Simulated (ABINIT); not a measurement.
## Run report: PdTe, single-point calculation

PdTe (4 atoms in the cell), computed with Kohn-Sham DFT of a periodic cell, PBEsol, PseudoDojo NC SR PBEsol v0.4.1 standard, no spin polarisation (ABINIT 10.8.3).

The structure derives from an entry of the Crystallography Open Database.

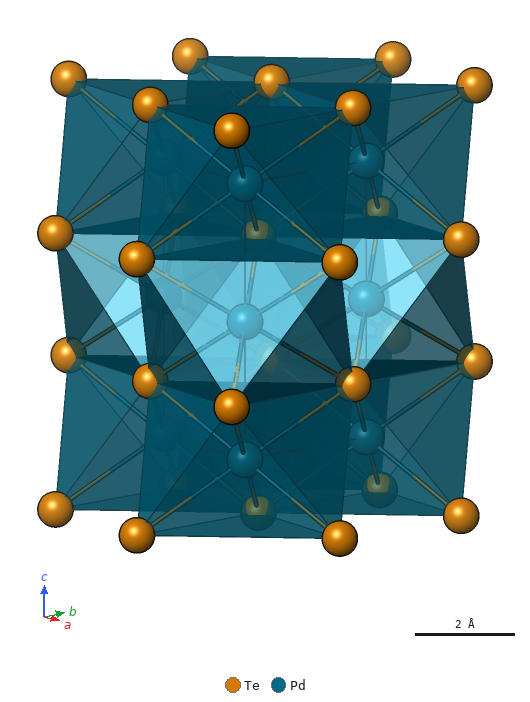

Fig. 1: The structure as given in the input (polyhedral view of the cell of the calculation, seen slightly off an axis; polyhedra are completed across the faces of the cell).

## Input file
```
pp_dirpath "./"
pseudos "Te.upf, Pd.upf"

acell 3*1.0 Angstrom
rprim
     4.1521000000     0.0000000000     0.0000000000
    -2.0760500000     3.5958240791     0.0000000000
     0.0000000000     0.0000000000     5.6719000000
ntypat 2
znucl 52 46
natom 4
typat 1 1 2 2
xred
     0.6666666667     0.3333333333     0.7500000000
     0.3333333333     0.6666666667     0.2500000000
     0.0000000000     0.0000000000     0.5000000000
     0.0000000000     0.0000000000     0.0000000000

ecut 37.0

kptopt 1
ngkpt 5 5 4
nshiftk 1
shiftk 0.0 0.0 0.0

ixc -116133

nband 41
occopt 3
tsmear 0.05 eV

nstep 100
tolvrs 1.0e-10

iomode 3
prtwf 0
prtden 0
prteig 0
prtebands 0
```

Command:
```bash
mpirun --bind-to none -np 4 abinit run.abi > log 2>&1
```

## The program's output
```
.Version 10.8.3 of ABINIT
 Symmetries : space group P6_3/m m c (#194); Bravais hP (primitive hexag.)
================================================================================
 Values of the parameters that define the memory need of the present run
     intxc =       0    ionmov =       0      iscf =       7    lmnmax =       6
     lnmax =       6     mgfft =      60  mpssoang =       3    mqgrid =    3001
     natom =       4  nloc_mem =       1    nspden =       1   nspinor =       1
    nsppol =       1      nsym =      24    n1xccc =    2501    ntypat =       2
    occopt =       3   xclevel =       2
       mpw =        6167          nfft =      121500          nkpt =          15
================================================================================
================================================================================

--------------------------------------------------------------------------------
------------- Echo of variables that govern the present computation ------------
--------------------------------------------------------------------------------
 -outvars: echo values of preprocessed input variables --------
            acell      1.8897261259E+00  1.8897261259E+00  1.8897261259E+00 Bohr
              amu      1.27600000E+02  1.06420000E+02
             ecut      3.70000000E+01 Hartree
              ixc     -116133
         kptrlatt        5    0    0      0    5    0      0    0    4
          kptrlen      3.92316592E+01
            natom           4
            nband          41
            ngfft          45      45      60
             nkpt          15
            nstep         100
             nsym          24
           ntypat           2
           occopt           3
           prtden           0
        prtebands           0
           prteig           0
            prtwf           0
            rprim      4.1521000000E+00  0.0000000000E+00  0.0000000000E+00
                      -2.0760500000E+00  3.5958240791E+00  0.0000000000E+00
                       0.0000000000E+00  0.0000000000E+00  5.6719000000E+00
          spgroup         194
           tolvrs      1.00000000E-10
           tsmear      1.83746611E-03 Hartree
            typat      1  1  2  2
           xangst      2.0760500000E+00  1.1986080264E+00  4.2539250000E+00
                       1.0532755972E-17  2.3972160527E+00  1.4179750000E+00
                      -3.0731713470E-16 -1.3307222284E-16  2.8359500000E+00
                      -3.0731713470E-16 -1.3307222284E-16  0.0000000000E+00
            xcart      3.9231659237E+00  2.2650409021E+00  8.0387532102E+00
                       1.9904024139E-17  4.5300818043E+00  2.6795844034E+00
                      -5.8074521839E-16 -2.5147005613E-16  5.3591688068E+00
                      -5.8074521839E-16 -2.5147005613E-16  0.0000000000E+00
             xred      6.6666666667E-01  3.3333333333E-01  7.5000000000E-01
                       3.3333333333E-01  6.6666666667E-01  2.5000000000E-01
                      -9.2518585385E-17 -3.7007434154E-17  5.0000000000E-01
                      -9.2518585385E-17 -3.7007434154E-17  0.0000000000E+00
            znucl       52.00000   46.00000

================================================================================

 chkinp: Checking input parameters for consistency.

================================================================================
== DATASET  1 ==================================================================

--- !DatasetInfo
iteration_state: {dtset: 1, }
dimensions: {natom: 4, nkpt: 15, mband: 41, nsppol: 1, nspinor: 1, nspden: 1, mpw: 6167, }
cutoff_energies: {ecut:  37.0, pawecutdg:  -1.0, }
electrons: {nelect:   6.80000000E+01, charge:   0.00000000E+00, occopt:   3.00000000E+00, tsmear:   1.83746611E-03, }
meta: {optdriver: 0, ionmov: 0, optcell: 0, iscf: 7, paral_kgb: 0, }
...

 Real(R)+Recip(G) space primitive vectors, cartesian coordinates (Bohr,Bohr^-1):
 R(1)=  7.8463318  0.0000000  0.0000000  G(1)=  0.1274481  0.0735822  0.0000000
 R(2)= -3.9231659  6.7951227  0.0000000  G(2)=  0.0000000  0.1471644  0.0000000
 R(3)=  0.0000000  0.0000000 10.7183376  G(3)=  0.0000000  0.0000000  0.0932981
 Unit cell volume ucvol=  5.7146733E+02 bohr^3
 Angles (23,13,12)=  9.00000000E+01  9.00000000E+01  1.20000000E+02 degrees

 getcut: wavevector=  0.0000  0.0000  0.0000  ngfft=  45  45  60
         ecut(hartree)=     37.000   => boxcut(ratio)=   2.04436

--- Pseudopotential description ------------------------------------------------
- pspini: atom type   1  psp file is ./Te.upf
12 -116133 2 -1 1294                          pspcod,pspxc,lmax,lloc,mmax
     nproj     2     2     2

- pspini: atom type   2  psp file is ./Pd.upf
12 -116133 2 -1 1238                          pspcod,pspxc,lmax,lloc,mmax
     nproj     2     2     2

   8.56791880E+03                                ecore*ucvol(ha*bohr**3)
--------------------------------------------------------------------------------

================================================================================

--- !BeginCycle
iteration_state: {dtset: 1, }
solver: {iscf: 7, nstep: 100, nline: 4, wfoptalg: 0, }
tolerances: {tolvrs: 1.00E-10, }
...

     iter   Etot(hartree)      deltaE(h)  residm     vres2
 ETOT  1  -477.63891482794    -4.776E+02 1.157E-01 5.089E+03
 ETOT  2  -476.94865414682     6.903E-01 1.844E-02 1.189E+04
 ETOT  3  -479.03126194695    -2.083E+00 1.531E-02 6.356E+02
 ETOT  4  -479.10681164426    -7.555E-02 4.233E-03 1.702E+02
 ETOT  5  -479.13471058841    -2.790E-02 5.230E-04 7.356E-01
 ETOT  6  -479.13482095315    -1.104E-04 5.017E-04 2.857E-01
 ETOT  7  -479.13486720068    -4.625E-05 2.921E-04 1.099E-03
 ETOT  8  -479.13486737464    -1.740E-07 4.116E-04 1.545E-04
 ETOT  9  -479.13486739919    -2.455E-08 3.575E-04 3.296E-06
 ETOT 10  -479.13486739974    -5.501E-10 4.473E-04 2.055E-08
 ETOT 11  -479.13486739974     5.116E-12 2.838E-04 4.445E-11

 At SCF step   11       vres2   =  4.45E-11 < tolvrs=  1.00E-10 =>converged.

 Cartesian components of stress tensor (hartree/bohr^3)
  sigma(1 1)=  2.41272278E-05  sigma(3 2)=  0.00000000E+00
  sigma(2 2)=  2.41272271E-05  sigma(3 1)=  0.00000000E+00
  sigma(3 3)=  5.73453505E-05  sigma(2 1)=  0.00000000E+00

--- !ResultsGS
iteration_state: {dtset: 1, }
comment   : Summary of ground state results
lattice_vectors:
- [  7.8463318,   0.0000000,   0.0000000, ]
- [ -3.9231659,   6.7951227,   0.0000000, ]
- [  0.0000000,   0.0000000,  10.7183376, ]
lattice_lengths: [   7.84633,    7.84633,   10.71834, ]
lattice_angles: [ 90.000,  90.000, 120.000, ] # degrees, (23, 13, 12)
lattice_volume:   5.7146733E+02
convergence: {deltae:  5.116E-12, res2:  4.445E-11, residm:  2.838E-04, diffor: null, }
etotal    :  -4.79134867E+02
entropy   :   0.00000000E+00
fermie    :   3.32837702E-01
cartesian_stress_tensor: # hartree/bohr^3
- [  2.41272278E-05,   0.00000000E+00,   0.00000000E+00, ]
- [  0.00000000E+00,   2.41272271E-05,   0.00000000E+00, ]
- [  0.00000000E+00,   0.00000000E+00,   5.73453505E-05, ]
pressure_GPa:  -1.0356E+00
xred      :
- [  6.6667E-01,   3.3333E-01,   7.5000E-01, Te]
- [  3.3333E-01,   6.6667E-01,   2.5000E-01, Te]
- [ -9.2519E-17,  -3.7007E-17,   5.0000E-01, Pd]
- [ -9.2519E-17,  -3.7007E-17,   0.0000E+00, Pd]
cartesian_forces: # hartree/bohr
- [ -2.74537991E-28,  -4.75513748E-28,  -0.00000000E+00, ]
- [  2.74537991E-28,   4.75513748E-28,  -0.00000000E+00, ]
- [ -0.00000000E+00,  -0.00000000E+00,  -0.00000000E+00, ]
- [ -0.00000000E+00,  -0.00000000E+00,  -0.00000000E+00, ]
force_length_stats: {min:   0.00000000E+00, max:   5.49075981E-28, mean:   2.74537991E-28, }
...

 Integrated electronic density in atomic spheres:
 ------------------------------------------------
 Atom  Sphere_radius  Integrated_density
    1        2.00000         11.90732822
    2        2.00000         11.90732822
    3        2.00000         15.30152918
    4        2.00000         15.30152918
================================================================================

 ----iterations are completed or convergence reached----

 Mean square residual over all n,k,spin=   49.139E-08; max=  28.379E-05
 reduced coordinates (array xred) for    4 atoms
       0.666666666667      0.333333333333      0.750000000000
       0.333333333333      0.666666666667      0.250000000000
      -0.000000000000     -0.000000000000      0.500000000000
      -0.000000000000     -0.000000000000      0.000000000000
 rms dE/dt=  1.2437E-27; max dE/dt=  2.1541E-27; dE/dt below (all hartree)
    1       0.000000000000      0.000000000000      0.000000000000
    2      -0.000000000000     -0.000000000000      0.000000000000
    3       0.000000000000      0.000000000000      0.000000000000
    4       0.000000000000      0.000000000000      0.000000000000

 cartesian coordinates (angstrom) at end:
    1      2.07605000000000     1.19860802636667     4.25392500000000
    2      0.00000000000000     2.39721605273333     1.41797500000000
    3     -0.00000000000000    -0.00000000000000     2.83595000000000
    4     -0.00000000000000    -0.00000000000000     0.00000000000000

 cartesian forces (hartree/bohr) at end:
    1     -0.00000000000000    -0.00000000000000    -0.00000000000000
    2      0.00000000000000     0.00000000000000    -0.00000000000000
    3     -0.00000000000000    -0.00000000000000    -0.00000000000000
    4     -0.00000000000000    -0.00000000000000    -0.00000000000000
 frms,max,avg= 2.2415933E-28 4.7551375E-28   0.000E+00  0.000E+00  0.000E+00 h/b

 cartesian forces (eV/Angstrom) at end:
    1     -0.00000000000000    -0.00000000000000    -0.00000000000000
    2      0.00000000000000     0.00000000000000    -0.00000000000000
    3     -0.00000000000000    -0.00000000000000    -0.00000000000000
    4     -0.00000000000000    -0.00000000000000    -0.00000000000000
 frms,max,avg= 1.1526736E-26 2.4451900E-26   0.000E+00  0.000E+00  0.000E+00 e/A
 length scales=  1.889726125908  1.889726125908  1.889726125908 bohr
              =  1.000000000000  1.000000000000  1.000000000000 angstroms
 Fermi (or HOMO) energy (hartree) =   0.33284   Average Vxc (hartree)=  -0.44050
 Eigenvalues (hartree) for nkpt=  15  k points:
 kpt#   1, nband= 41, wtk=  0.01000, kpt=  0.0000  0.0000  0.0000 (reduced coord)
  -2.77645   -2.77600   -1.52105   -1.51973   -1.51973   -1.51915   -1.51915   -1.51508
  -1.04608   -1.04608   -1.04591   -1.04590   -1.04587   -1.04587   -1.04580   -1.04580
  -1.04565   -1.04565   -0.16461   -0.07711    0.09138    0.13164    0.13164    0.16673
   0.19706    0.19706    0.21351    0.21351    0.25258    0.25258    0.29179    0.29179
   0.32239    0.34973    0.39773    0.39773    0.41648    0.45275    0.52360    0.52360
   0.63409
      occupation numbers for kpt#   1
   2.00000    2.00000    2.00000    2.00000    2.00000    2.00000    2.00000    2.00000
   2.00000    2.00000    2.00000    2.00000    2.00000    2.00000    2.00000    2.00000
   2.00000    2.00000    2.00000    2.00000    2.00000    2.00000    2.00000    2.00000
   2.00000    2.00000    2.00000    2.00000    2.00000    2.00000    2.00000    2.00000
   1.99323    0.00020    0.00000    0.00000    0.00000    0.00000    0.00000    0.00000
   0.00000
 prteigrs : prtvol=0 or 1, do not print more k-points.

--- !EnergyTerms
iteration_state     : {dtset: 1, }
comment             : Components of total free energy in Hartree
kinetic             :  2.05238925297506E+02
hartree             :  1.13932566760739E+02
xc                  : -8.98549628584930E+01
Ewald energy        : -3.10573159477524E+02
psp_core            :  1.49928409452739E+01
local_psp           : -3.55604241910816E+02
non_local_psp       : -5.72662309670515E+01
internal            : -4.79134262210365E+02
'-kT*entropy'       : -6.05189373926742E-04
total_energy        : -4.79134867399739E+02
total_energy_eV     : -1.30379239407312E+04
band_energy         : -4.48532703588067E+01
...

 Cartesian components of stress tensor (hartree/bohr^3)
  sigma(1 1)=  2.41272278E-05  sigma(3 2)=  0.00000000E+00
  sigma(2 2)=  2.41272271E-05  sigma(3 1)=  0.00000000E+00
  sigma(3 3)=  5.73453505E-05  sigma(2 1)=  0.00000000E+00

-Cartesian components of stress tensor (GPa)         [Pressure= -1.0356E+00 GPa]
- sigma(1 1)=  7.09847548E-01  sigma(3 2)=  0.00000000E+00
- sigma(2 2)=  7.09847528E-01  sigma(3 1)=  0.00000000E+00
- sigma(3 3)=  1.68715846E+00  sigma(2 1)=  0.00000000E+00

== END DATASET(S) ==============================================================
================================================================================

 -outvars: echo values of variables after computation  --------
            acell      1.8897261259E+00  1.8897261259E+00  1.8897261259E+00 Bohr
           etotal     -4.7913486740E+02
            fcart     -2.7453799054E-28 -4.7551374822E-28 -0.0000000000E+00
                       2.7453799054E-28  4.7551374822E-28 -0.0000000000E+00
                      -0.0000000000E+00 -0.0000000000E+00 -0.0000000000E+00
                      -0.0000000000E+00 -0.0000000000E+00 -0.0000000000E+00
            rprim      4.1521000000E+00  0.0000000000E+00  0.0000000000E+00
                      -2.0760500000E+00  3.5958240791E+00  0.0000000000E+00
                       0.0000000000E+00  0.0000000000E+00  5.6719000000E+00
           strten      2.4127227764E-05  2.4127227083E-05  5.7345350490E-05
                       0.0000000000E+00  0.0000000000E+00  0.0000000000E+00
           xangst      2.0760500000E+00  1.1986080264E+00  4.2539250000E+00
                       1.0532755972E-17  2.3972160527E+00  1.4179750000E+00
                      -3.0731713470E-16 -1.3307222284E-16  2.8359500000E+00
                      -3.0731713470E-16 -1.3307222284E-16  0.0000000000E+00
             xred      6.6666666667E-01  3.3333333333E-01  7.5000000000E-01
                       3.3333333333E-01  6.6666666667E-01  2.5000000000E-01
                      -9.2518585385E-17 -3.7007434154E-17  5.0000000000E-01
                      -9.2518585385E-17 -3.7007434154E-17  0.0000000000E+00
 Calculation completed.
```

## Key numbers

```tsv
quantity	value
outcome	converged
space group (tolerance 0.01 Å)	P6₃/mmc (194)
electrons treated	68
free energy	−13037.9239 eV
Fermi energy	9.057 eV
gap on the k-point mesh	none (metallic)
pressure	−1.04 GPa
largest force (length of the vector)	under 0.001 eV/Å
hardware	4 threads of Arm Neoverse V2, 112 GiB of memory available, shared host
wall time	44 s (CPU time 2.9 min)
peak memory	0.4 GiB
```
